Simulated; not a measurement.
# KPF6 (R-3): V_F, q = 0, part 2 of 2

Aim: the structure, spin and electronic states of V_F in KPF6 (R-3) with charge 0. The model is a cell of 64 host atoms with 1 F taken out.

Plane-wave PAW DFT, PBEsol; relaxation and single points of a defect supercell.

So far: Set-up; Relaxing the atoms, PBEsol.

## Step 3: Single point

Level of this step: plane-wave PAW DFT, PBEsol; single point of a neutral defect supercell on the structure relaxed with PBEsol.

This run also reports how far each state near the gap is spread, and the spin density at the nuclei.

File q0_M1.point/input.yaml:

```yaml
crystal:
  checkpoint: "../q0_M1.relax.run"
  host: checkpoint
basis:
  ecutwfc: 420
  xc_grid: 2
hamiltonian:
  xc: pbesol
kpoints:
  mp_grid: { grid: [1, 1, 1], shift: [0.25, 0.25, 0.25] }
magnetization:
  spin_polarized: true
  initial_magnetization: 1
  spin_locking: { lock_magnetization: hard }
scf:
  occupations: { method: fixed }
  max_iter: 80
output:
  forces: true
  eigenvalues: true
  charged_corrections:
    epsilon: [1.88, 1.88, 1.92]
    static_epsilon: [7.64, 7.64, 5.17]
    defect_position: [0.631754, 0.461405, 0.609064]
  eigenstates: { localisation: true }
  populations: true
  efg: {}
checkpoint:
  read: "../q0_M1.relax.run"
  write: "../q0_M1.point.run"
  compress: false
  write_wavefunctions: false
  write_every: 100000
```

Launch:

```sh
> dft run input.yaml --threads 4 --pin off --max-ram 6594MiB --backend cpu --events-out ev --progress --plain --runs-dir out
```

Numbers of over 12 decimals in the logs are rounded to 6 here.

Log:

```text
[...]
crystal.checkpoint: the structure is that of <dir>, a `relax` run, at its step 8: its result, under pbesol at a charge of 0 e; 63 atoms read, 0 with a starting moment; crystal.structure_sha256 for this input is
[...]
Crystal: 63 atoms, lattice volume = 872.244 Å³
Basis set: ecut = 420 eV, 17013 PW (Γ), exchange–correlation on 144×144×144 points (8 copies of the dense FFT grid, shifted against one another)
Bands: 284, of which v1, the nominal top of the filled ones, is band 221 counted from 1 (220 counted from 0)
Symmetry: 1 space group operations
[...]
k-points: 1
[...]
Stability of the state it starts from, as read at its close in the collinear treatment: not read negative (Ritz values of 1 − χ₀K, real part plus size of imaginary part, from 1.0 to 1.1, by its mixing steps under no symmetry); [...]
Starting moments: Σ|m| = 1 μB on 63 of 63 sites; this step starts from the density that it was given
[...]
SCF iter   1: F=—  HF=-55714.733354 eV  |F-HF|=—  |Δ(HF+E_count)|=         —  Δρ=9.20e-7 (↑9.20e-7 ↓8.99e-7)  dr2=1.97e-8  dr2_m=1.13e-10  M=1.000 μB ∫|m|=1.035 μB  β_m=0.30  ethr=1.41e-11  ⟨swp⟩=3.5  Hψ=1385  notcnv=0
[...]
SCF iter   2: F=-55714.733354 eV  HF=-55714.733354 eV  |F-HF|=6.11e-10  |Δ(HF+E_count)|=   2.66e-9  Δρ=4.07e-7 (↑4.07e-7 ↓3.91e-7)  dr2=5.85e-9  dr2_m=5.57e-11  M=1.000 μB ∫|m|=1.035 μB  ethr=4.46e-12  ⟨swp⟩=3.0  Hψ=1003  notcnv=0
SCF 1 converged in 2 iterations: F = -55714.733354 eV  dr2 = 5.85e-9
[...]
SCF converged after 2 iterations
[...]
Magnetization: 1.0000 μB (221.0000 up, 220.0000 down)
Absolute magnetization: 1.0423 μB (∫|ρ↑−ρ↓|, with the PAW one-centre terms)
[...]
Per-site moments (μB) at R_I (Å): [(0.00050075, 1.163894), (4.363320625671154e-6, 0.669600), (1.3172373568102847e-5, 0.671871), [... 60 left out ...]
Free energy (F): -55714.733354 eV
[...]
Internal energy: -55714.733354 eV  (E = F + TS)
E sigma→0 (E₀):  -55714.733354 eV
Fermi energy:    4.195939 (↑ 4.195939, ↓ 0.353600) eV
[...]
--- Forces (eV/Å), atoms counted from 1 ---
  atom   1  K     -0.00265406     0.00318611     0.00271840
  atom   2  P     -0.00126586     0.00088189     0.00275390
  [... 11 atoms left out ...]
  atom  14  F     -0.00177392    -0.00020282    -0.00086675
  [... 17 atoms left out ...]
  atom  32  F      0.00588806     0.00214603    -0.00358807
  [... 4 atoms left out ...]
  atom  37  F     -0.00372235    -0.00455529    -0.00122254
  [... 3 atoms left out ...]
  atom  41  K     -0.00122034    -0.00151824     0.00578268
  [... 2 atoms left out ...]
  atom  44  F      0.00060085     0.00213365    -0.00075579
  atom  45  F      0.00223704    -0.00096149     0.00196817
  [... 5 atoms left out ...]
  atom  51  F     -0.00262232    -0.00534340    -0.00169376
  [... 4 atoms left out ...]
  atom  56  K      0.00003537    -0.00255987    -0.00296877
  atom  57  P      0.00070888     0.00677984     0.00666641
  [... 4 atoms left out ...]
  atom  62  F      0.00128138    -0.00049420     0.00407217
  [... 1 atom left out ...]
  max |Σ_I F_I| component: 3.10e-5 eV/Å
--- PAW observables at the nuclei: V_zz in 10²¹ V/m², potentials from the cell's mean, atoms counted from 1 ---
  [... 26 lines on atoms farther from the defect left out ...]
  atom  14  F  V_zz =   +16.656331   η = 0.1447   by run symmetry: allowed
            electrostatic potential = -733.726037 V   contact ρ = 3110.874326 e/Å³   contact ρ_s (e/Å³): all electrons +0.801460, valence +1.007826
  [... 34 lines on atoms farther from the defect left out ...]
  atom  32  F  V_zz =   +16.606487   η = 0.1697   by run symmetry: allowed
[...]
atom  37  F  V_zz =   +16.662997   η = 0.1507   by run symmetry: allowed
[...]
atom  41  K  V_zz =    +0.437520   η = 0.4359   by run symmetry: allowed
[...]
atom  44  F  V_zz =   +18.831152   η = 0.0736   by run symmetry: allowed
[...]
atom  45  F  V_zz =   +18.802770   η = 0.0748   by run symmetry: allowed
[...]
atom  51  F  V_zz =   +16.606581   η = 0.1651   by run symmetry: allowed
[...]
atom  56  K  V_zz =    +0.624320   η = 0.3238   by run symmetry: allowed
[...]
atom  57  P  V_zz =    -5.523726   η = 0.0190   by run symmetry: allowed
[...]
atom  62  F  V_zz =   +18.877358   η = 0.0924   by run symmetry: allowed
[...]
--- Band table (eV) ---
[...]
--- Löwdin populations: 63 sites ---
  site symbol       q [e]    m [muB]
     0      K      8.1835     0.0097
     1      P      2.6005     0.0001
  [... 11 atoms left out ...]
    13      F      7.4647     0.0728
  [... 17 atoms left out ...]
    31      F      7.4622     0.0750
  [... 4 atoms left out ...]
    36      F      7.4646     0.0730
  [... 3 atoms left out ...]
    40      K      8.1760     0.0064
  [... 2 atoms left out ...]
    43      F      7.4615     0.0006
    44      F      7.4619     0.0006
  [... 5 atoms left out ...]
    50      F      7.4625     0.0752
  [... 4 atoms left out ...]
    55      K      8.1842     0.0116
    56      P      3.0778     0.6068
  [... 4 atoms left out ...]
    61      F      7.4584     0.0001
  [... 1 atom left out ...]
  spilling = 0.008551 (of n_electrons = 441.000000)
```

Run time: 24 s. Hardware: 4 threads of Arm Neoverse V2, shared host; peak memory 2.5 GiB.

States next to the filling edge at the first k-point, on the run's own zero (eigenstates.tsv). The participation number counts the atoms that a state is spread over, of 63; bands count from 0.

| spin | band | energy (eV) | occupation | participation | largest share on | share |
| --- | --- | --- | --- | --- | --- | --- |
| down | 214 | 0.111 | 1.00 | 27.6 | F31 | 0.06 |
| down | 215 | 0.149 | 1.00 | 21.6 | F12 | 0.09 |
| down | 216 | 0.205 | 1.00 | 27.9 | F13 | 0.05 |
| down | 217 | 0.210 | 1.00 | 25.7 | F59 | 0.06 |
| down | 218 | 0.271 | 1.00 | 13.2 | F32 | 0.13 |
| down | 219 | 0.354 | 1.00 | 24.5 | F51 | 0.09 |
| down | 220 | 5.915 | 0.00 | 3.8 | P57 | 0.46 |
| down | 221 | 8.329 | 0.00 | 57.6 | P2 | 0.03 |
| down | 222 | 8.852 | 0.00 | 37.4 | P42 | 0.07 |
| down | 223 | 8.913 | 0.00 | 37.4 | P49 | 0.05 |
| down | 224 | 9.124 | 0.00 | 23.5 | P2 | 0.13 |
| up | 215 | 0.135 | 1.00 | 22.9 | F12 | 0.07 |
| up | 216 | 0.203 | 1.00 | 27.5 | F13 | 0.06 |
| up | 217 | 0.209 | 1.00 | 28.3 | F59 | 0.05 |
| up | 218 | 0.219 | 1.00 | 14.9 | F32 | 0.12 |
| up | 219 | 0.335 | 1.00 | 44.6 | F13 | 0.03 |
| up | 220 | 4.196 | 1.00 | 3.5 | P57 | 0.48 |
| up | 221 | 8.304 | 0.00 | 58.2 | P18 | 0.03 |
| up | 222 | 8.835 | 0.00 | 37.9 | P42 | 0.07 |
| up | 223 | 8.907 | 0.00 | 37.7 | P49 | 0.05 |
| up | 224 | 9.102 | 0.00 | 24.4 | P2 | 0.13 |
| up | 225 | 9.401 | 0.00 | 27.2 | P18 | 0.09 |

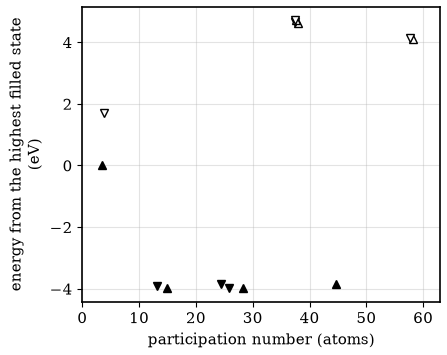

States next to the filling edge at the first k-point: energy against spread. Filled marks are occupied, open marks empty; triangles up and down are the spins.

Under PBEsol at one point at (¼, ¼, ¼), the highest filled state is spin up, spread over 4 of 63 atoms, and the lowest empty one, 1.72 eV above it, is spin down, spread over 4 of 63 atoms.

Löwdin populations of the atoms near the centre, and their excess over far atoms of the same element, which can also hold differences between inequivalent host sites (the log counts sites from 0):

| atom | distance from the centre (Å) | electrons | excess |
| --- | --- | --- | --- |
| P57 | 1.65 | 3.078 | 0.477 |
| F51 | 2.22 | 7.463 | 0.005 |
| F32 | 2.26 | 7.462 | 0.005 |
| F37 | 2.42 | 7.465 | 0.007 |
| F14 | 2.45 | 7.465 | 0.008 |
| F45 | 2.75 | 7.462 | 0.005 |
| F44 | 2.80 | 7.462 | 0.004 |
| K56 | 2.94 | 8.184 | 0.005 |

The largest moments in the atoms' spheres: P57 0.14, F51 0.08, F32 0.08, F37 0.08, F14 0.08, F23 0.00 μB.

Isotropic hyperfine couplings from the contact spin densities (Fermi contact term with core polarisation, no dipolar part), the largest:

| atom | isotope | distance from the centre (Å) | contact spin density (e/Å³) | A (MHz) |
| --- | --- | --- | --- | --- |
| P57 | 31P | 1.65 | 14.7 | 3946.1 |
| F32 | 19F | 2.26 | 0.831 | 518.2 |
| F51 | 19F | 2.22 | 0.829 | 516.7 |
| F14 | 19F | 2.45 | 0.801 | 499.7 |
| F37 | 19F | 2.42 | 0.796 | 496.4 |
| F23 | 19F | 3.25 | 0.0479 | 29.9 |
| F44 | 19F | 2.80 | 0.0217 | 13.5 |
| F45 | 19F | 2.75 | 0.0195 | 12.2 |
| F30 | 19F | 4.99 | 0.00771 | 4.8 |
| F52 | 19F | 5.07 | 0.00759 | 4.7 |

## Step 4: Summary of results

```json
{
  "charge": "0",
  "total moment": "1.00 μB, locked in the input",
  "energy gained in the first finished relaxation of this state as set up": "2.68 eV, from the randomly displaced start",
  "largest displacement from the ideal sites": "0.19 Å",
  "atoms nearest to the centre": "P 1.65, F 2.22, F 2.26, F 2.42, F 2.45, F 2.75, F 2.80 Å",
  "highest filled state at the first k-point": "spin up, spread over 4 of 63 atoms",
  "lowest empty state at the first k-point": "1.72 eV above it, spin down, spread over 4 of 63 atoms",
  "largest contact hyperfine coupling": "3946 MHz (31P, P57)"
}
```

What this shows: At charge 0 the cell relaxes by 2.68 eV from its start (a figure that depends in part on that start) in its first finished relaxation; after the last one (PBEsol) atoms stand up to 0.19 Å from the ideal sites; at the first k-point the highest filled state is spread over 4 of 63 atoms and the lowest empty one lies 1.72 eV above it. place-levels (PBEsol) holds charge 0 at 1 μB, and puts (+1/0) at 4.27 eV and (0/−1) at 4.88 eV above the valence top, with a gap of 7.25 eV. The energy fell by 2.684 eV from the randomly displaced start; against the sites as typed, F45 ends farthest off, by 0.19 Å, once the mean shift is taken out. Keep in mind: one k-point off the zone centre stands for the whole zone; PBEsol makes the gap too small and tends to spread out bound carriers.

[Logs are printed without paths, hosts, clocks, repeated set-up lines and the standing remarks that a program may print on its own settings, such as how far it seeks lower states.]

[Hosts, paths, dates, database ids (printed as entryN), source tags and the programs' standing remarks are cut or masked in the printed files.]

[A defect's name tells the site on which it was built; relaxed atoms can leave that site.]

[For some hosts the program warned that the k-mesh of the response run may be too coarse for force constants and the static dielectric constant; such warnings are not shown here.]
